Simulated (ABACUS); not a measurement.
**Run report: SiC, geometry relaxation (part 1 of 5)**

The run: geometry relaxation of SiC (F-43m, 2 atoms in the cell). Method and program: Kohn-Sham DFT of a periodic cell, MS2, SG15 ONCV 1.2 PBE, no spin polarisation (ABACUS 3.10.1).

The structure derives from an entry of the Crystallography Open Database.

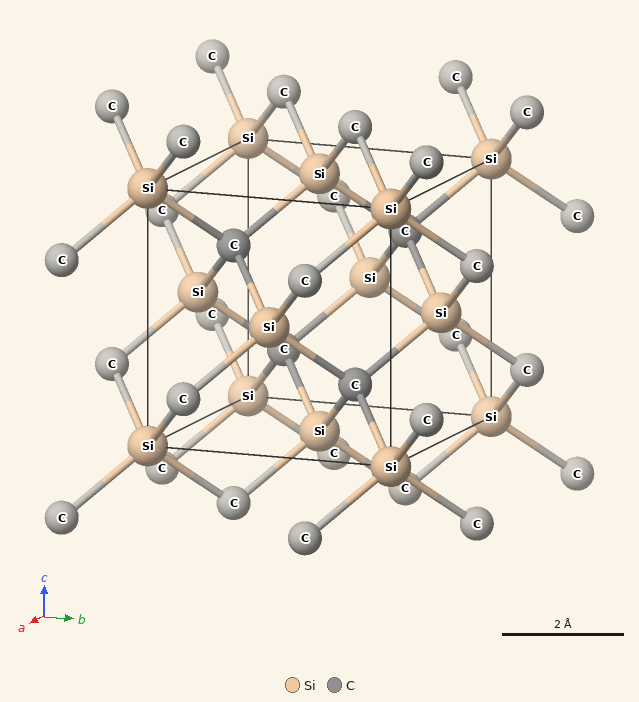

*The structure as given in the input (ball-and-stick view of the cell 4 times as large as that of the calculation, set on its symmetry axes, seen slightly off an axis; neighbours outside the cell are drawn fainter).*

Input:
```
INPUT_PARAMETERS
suffix              SiC
calculation         cell-relax
basis_type          pw
pseudo_dir          ./
symmetry            1
dft_functional      MGGA_X_MS2+GGA_C_REGTPSS
ecutwfc             95
pseudo_rcut         10
nspin               1
nbands              8
ks_solver           dav
smearing_method     fd
smearing_sigma      0.00367493
scf_thr             1e-08
scf_nmax            100
mixing_type         broyden
mixing_beta         0.7
cal_force           1
cal_stress          1
mixing_tau          1
relax_nmax          60
force_thr_ev        0.01
relax_method        cg
out_stru            1
stress_thr          0.2
kpar                4
```

File STRU:
```
ATOMIC_SPECIES
Si 28.0850 Si_ONCV_PBE-1.2.upf
C 12.0110 C_ONCV_PBE-1.2.upf

LATTICE_CONSTANT
1.8897261246

LATTICE_VECTORS
0.0000000000 2.1790000000 2.1790000000
2.1790000000 0.0000000000 2.1790000000
2.1790000000 2.1790000000 0.0000000000

ATOMIC_POSITIONS
Direct

Si
0.0
1
0.0000000000 0.0000000000 0.0000000000 1 1 1

C
0.0
1
0.7500000000 0.7500000000 0.7500000000 1 1 1
```

File KPT:
```
K_POINTS
0
Gamma
6 6 6 0 0 0
```

Command:
```bash
OMP_NUM_THREADS=1 mpirun -np 4 abacus > log
```

The program's output:
```
ABACUS v3.10.1

               Atomic-orbital Based Ab-initio Computation at UStc

 ------------------------------------------------------------------------------------

 READING GENERAL INFORMATION
                           global_out_dir = OUT.SiC/
                           global_in_card = INPUT
                               pseudo_dir = ./
                              orbital_dir =
                                    DSIZE = 4
                                    GSIZE = 1

 READING UNITCELL INFORMATION
                                    ntype = 2
                  lattice constant (Bohr) = 1.88973
              lattice constant (Angstrom) = 1

 READING ATOM TYPE 1
                               atom label = Si
                      L=0, number of zeta = 1
                      L=1, number of zeta = 1
                      L=2, number of zeta = 1
             number of atom for this type = 1

 READING ATOM TYPE 2
                               atom label = C
                      L=0, number of zeta = 1
                      L=1, number of zeta = 1
                      L=2, number of zeta = 1
             number of atom for this type = 1

                        TOTAL ATOM NUMBER = 2
DIRECT COORDINATES
    atom                   x                   y                   z     mag                  vx                  vy                  vz
taud_Si1            0.0000000000        0.0000000000        0.0000000000  0.0000        0.0000000000        0.0000000000        0.0000000000
taud_C1            0.7500000000        0.7500000000        0.7500000000  0.0000        0.0000000000        0.0000000000        0.0000000000

                          Volume (Bohr^3) = 139.636
                             Volume (A^3) = 20.6919

 Lattice vectors: (Cartesian coordinate: in unit of a_0)
                   +0              +2.179              +2.179
               +2.179                  +0              +2.179
               +2.179              +2.179                  +0
 Reciprocal vectors: (Cartesian coordinate: in unit of 2 pi/a_0)
            -0.229463           +0.229463           +0.229463
            +0.229463           -0.229463           +0.229463
            +0.229463           +0.229463           -0.229463
 The esolver type has been set to : ksdft_pw

                PAO radial cut off (Bohr) = 10

 Read in pseudopotential file is Si_ONCV_PBE-1.2.upf
                     pseudopotential type = NC
          exchange-correlation functional = PBE
                 nonlocal core correction = 0
                        valence electrons = 4
                                     lmax = 1
                           number of zeta = 0
                     number of projectors = 4
                           L of projector = 0
                           L of projector = 0
                           L of projector = 1
                           L of projector = 1
 XC functional updated to : MGGA_X_MS2+GGA_C_REGTPSS
          exchange-correlation functional = MGGA_X_MS2+GGA_C_REGTPSS
                PAO radial cut off (Bohr) = 10

 Read in pseudopotential file is C_ONCV_PBE-1.2.upf
                     pseudopotential type = NC
          exchange-correlation functional = PBE
                 nonlocal core correction = 0
                        valence electrons = 4
                                     lmax = 1
                           number of zeta = 0
                     number of projectors = 4
                           L of projector = 0
                           L of projector = 0
                           L of projector = 1
                           L of projector = 1
 XC functional updated to : MGGA_X_MS2+GGA_C_REGTPSS
          exchange-correlation functional = MGGA_X_MS2+GGA_C_REGTPSS
     initial pseudo atomic orbital number = 0

 SETUP THE ELECTRONS NUMBER
            electron number of element Si = 4
      total electron number of element Si = 4
             electron number of element C = 4
       total electron number of element C = 4
            AUTOSET number of electrons:  = 8
                           occupied bands = 4
                                   NBANDS = 8
                                   NLOCAL = 18

 SETUP THE PLANE WAVE BASIS
 energy cutoff for charge/potential (unit:Ry) = 380
            fft grid for charge/potential = [ 40, 40, 40 ]
                        fft grid division = [ 1, 1, 1 ]
        big fft grid for charge/potential = [ 40, 40, 40 ]
                                     nbxx = 64000
                                     nrxx = 64000

 SETUP PLANE WAVES FOR CHARGE/POTENTIAL
                    number of plane waves = 17477
                         number of sticks = 889

 PARALLEL PW FOR CHARGE/POTENTIAL
     PROC   COLUMNS(POT)             PW
        1            889          17477
 --------------- sum -------------------
        1            889          17477
                            number of |g| = 220
                                  max |g| = 34.3299
                                  min |g| = 0

----------- Double Check Mixing Parameters Begin ------------
mixing_type: broyden
mixing_beta: 0.7
mixing_gg0: 1
mixing_gg0_min: 0.1
mixing_ndim: 8
----------- Double Check Mixing Parameters End ------------

 LATTICE VECTORS: (CARTESIAN COORDINATE: IN UNIT OF A0)
                   +0              +2.179              +2.179
               +2.179                  +0              +2.179
               +2.179              +2.179                  +0
                       right hand lattice = 1
                                   NORM_A = 3.08157
                                   NORM_B = 3.08157
                                   NORM_C = 3.08157
                           ALPHA (DEGREE) = 60
                           BETA  (DEGREE) = 60
                           GAMMA (DEGREE) = 60

 The lattice vectors have been changed (STRU_SIMPLE.cif)

(for optimal symmetric configuration:)
                             BRAVAIS TYPE = 3
                     BRAVAIS LATTICE NAME = 03. Cubic F (face-centered)
                                    ibrav = 3
                                    IBRAV = 3
                                  BRAVAIS = FACE CENTERED CUBIC
                       LATTICE CONSTANT A = 4.358
Original cell was already a primitive cell.
                        ROTATION MATRICES = 48
              PURE POINT GROUP OPERATIONS = 24
                   SPACE GROUP OPERATIONS = 24
                                       C2 = 3
                                       C3 = 8
                                       C4 = 0
                                       C6 = 0
                                       S1 = 6
                                       S3 = 0
                                       S4 = 6
                                       S6 = 0
                              POINT GROUP = T_d
                                       C2 = 3
                                       C3 = 8
                                       C4 = 0
                                       C6 = 0
                                       S1 = 6
                                       S3 = 0
                                       S4 = 6
                                       S6 = 0
               POINT GROUP IN SPACE GROUP = T_d

 SETUP K-POINTS
                                    nspin = 1
                   Input type of k points = Monkhorst-Pack(Gamma)
                                   nkstot = 216
                       right hand lattice = 1
(for reciprocal lattice: )
                             BRAVAIS TYPE = 2
                     BRAVAIS LATTICE NAME = 02. Cubic I (body-centered)
                                    ibrav = 2
                       right hand lattice = 1
(for k-lattice: )
                             BRAVAIS TYPE = 2
                     BRAVAIS LATTICE NAME = 02. Cubic I (body-centered)
                                    ibrav = 2
                       right hand lattice = 1
                        ROTATION MATRICES = 48
                               nkstot_ibz = 16
K-POINTS REDUCTION ACCORDING TO SYMMETRY
     IBZ    DIRECT_X    DIRECT_Y    DIRECT_Z  WEIGHT  ibz2bz
       1  0.00000000  0.00000000  0.00000000  0.0046       0
       2  0.16666667  0.16666667  0.16666667  0.0370       1
       3  0.33333333  0.33333333  0.33333333  0.0370       2
       4  0.50000000  0.50000000  0.50000000  0.0185       3
       5  0.16666667  0.16666667  0.00000000  0.0278       7
       6  0.33333333  0.33333333  0.16666667  0.1111       8
       7  0.50000000  0.50000000  0.33333333  0.1111       9
       8  0.50000000  0.33333333  0.33333333  0.1111      10
       9  0.33333333  0.16666667  0.16666667  0.0556      11
      10  0.33333333  0.33333333  0.00000000  0.0278      14
      11  0.50000000  0.50000000  0.16666667  0.1111      15
      12 -0.33333333  0.33333333  0.33333333  0.0556      16
      13  0.50000000  0.50000000  0.00000000  0.0139      21
      14  0.50000000  0.33333333  0.16666667  0.1111      51
      15  0.50000000  0.33333333 -0.33333333  0.1111      52
      16  0.50000000  0.33333333 -0.16666667  0.0556      58

                               nkstot now = 16
[... K-POINTS DIRECT COORDINATES: 16 rows ...]

           k-point number in this process = 4
       minimum distributed K point number = 4
[... stars of the k points ...]

[... K-POINTS CARTESIAN COORDINATES: 4 rows ...]

[... K-POINTS DIRECT COORDINATES: 4 rows ...]

 SETUP PLANE WAVES FOR WAVE FUNCTIONS
     energy cutoff for wavefunc (unit:Ry) = 95
              fft grid for wave functions = [ 40, 40, 40 ]
                    number of plane waves = 2685
                         number of sticks = 253

 PARALLEL PW FOR WAVE FUNCTIONS
     PROC   COLUMNS(POT)             PW
        1            253           2685
 --------------- sum -------------------
        1            253           2685

 SETUP NONLOCAL PSEUDOPOTENTIALS IN PLANE WAVE BASIS
 Si non-local projectors:
 projector 1 L=0
 projector 2 L=0
 projector 3 L=1
 projector 4 L=1
 C non-local projectors:
 projector 1 L=0
 projector 2 L=0
 projector 3 L=1
 projector 4 L=1
      TOTAL NUMBER OF NONLOCAL PROJECTORS = 16

 Init Non-Local PseudoPotential table :
 Init Non-Local-Pseudopotential done.

                                     npwx = 2186

 -------------------------------------------
 STEP OF RELAXATION : 1
 -------------------------------------------
                                 init_chg = atomic

 PW ALGORITHM --------------- ION=   1  ELEC=   1--------------------------------

 Density error is 0.30356993561
                          Error Threshold = 0.01
----------------------------------------------------------
     Energy           Rydberg                 eV
----------------------------------------------------------
 E_KohnSham     -18.5930869937       -252.9719265240
 E_Harris       -17.4854657701       -237.9019666567
 E_Fermi        0.8887060139         12.0914656359
----------------------------------------------------------

 PW ALGORITHM --------------- ION=   1  ELEC=   2--------------------------------

 Density error is 0.0430599577786
                          Error Threshold = 0.00379462419512
----------------------------------------------------------
     Energy           Rydberg                 eV
----------------------------------------------------------
 E_KohnSham     -18.6804822885       -254.1610005123
 E_Harris       -19.0874198856       -259.6976705627
 E_Fermi        0.9149260405         12.4482073988
----------------------------------------------------------

 PW ALGORITHM --------------- ION=   1  ELEC=   3--------------------------------

 Density error is 0.00297806491135
                          Error Threshold = 0.000538249472232
----------------------------------------------------------
     Energy           Rydberg                 eV
----------------------------------------------------------
 E_KohnSham     -18.6638462947       -253.9346562045
 E_Harris       -18.7106056466       -254.5708498253
 E_Fermi        0.9089078468         12.3663256733
----------------------------------------------------------

 PW ALGORITHM --------------- ION=   1  ELEC=   4--------------------------------

 Density error is 0.000418663359209
                          Error Threshold = 3.72258113919e-05
----------------------------------------------------------
     Energy           Rydberg                 eV
----------------------------------------------------------
 E_KohnSham     -18.6695551447       -254.0123290934
 E_Harris       -18.6355485865       -253.5496461317
 E_Fermi        0.9180229445         12.4903429400
----------------------------------------------------------

 PW ALGORITHM --------------- ION=   1  ELEC=   5--------------------------------

 Density error is 1.07584158326e-05
                          Error Threshold = 5.23329199011e-06
----------------------------------------------------------
     Energy           Rydberg                 eV
----------------------------------------------------------
 E_KohnSham     -18.6688389440       -254.0025846833
 E_Harris       -18.6658515658       -253.9619393166
 E_Fermi        0.9198138237         12.5147091009
----------------------------------------------------------

 PW ALGORITHM --------------- ION=   1  ELEC=   6--------------------------------

 Density error is 4.7161642986e-06
                          Error Threshold = 1.34480197907e-07
----------------------------------------------------------
     Energy           Rydberg                 eV
----------------------------------------------------------
 E_KohnSham     -18.6681362142       -253.9930235530
 E_Harris       -18.6727513444       -254.0558156212
 E_Fermi        0.9216842704         12.5401578350
----------------------------------------------------------

 PW ALGORITHM --------------- ION=   1  ELEC=   7--------------------------------
```

Time and hardware: the MS2 cell relaxation behind this (2 atoms in its input) took 39 s of wall time on 4 MPI ranks of Intel Xeon 6975P-C (Granite Rapids). The host was shared with other jobs.
